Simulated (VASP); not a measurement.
# Which axis? Three views of CaHCl

CaHCl (space group P4/nmm, No. 129), a = 3.818 Å and c = 6.882 Å. The picture shows the structure after relaxing cell and atoms with r²SCAN in VASP.

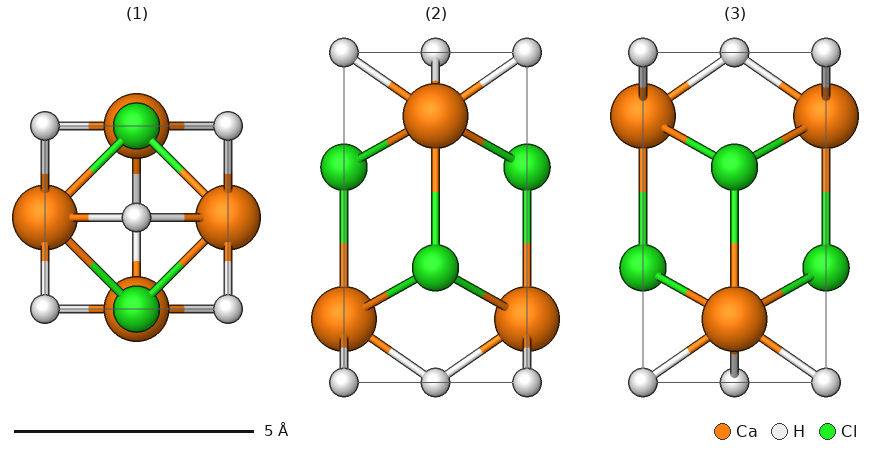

## Questions

1. Which panel looks down c?

## Answers

1. Panel (1). Down c the outline of a tetragonal cell is a square, 3.82 Å on a side. The other two show rectangles of 3.82 by 6.88 Å.

Atoms that lie behind one another merge in such a view: the 18 balls drawn show at 12 places down a, 12 places down b and 9 places down c.

The run (VASP, cell relaxation, r2SCAN, CaHCl, 6 atoms, k-mesh 5×5×3, cutoff 520 eV) took 6.8 min on 2 MPI ranks of Intel Xeon Platinum 8175M at 2.50GHz (Skylake/Cascade Lake), shared host.
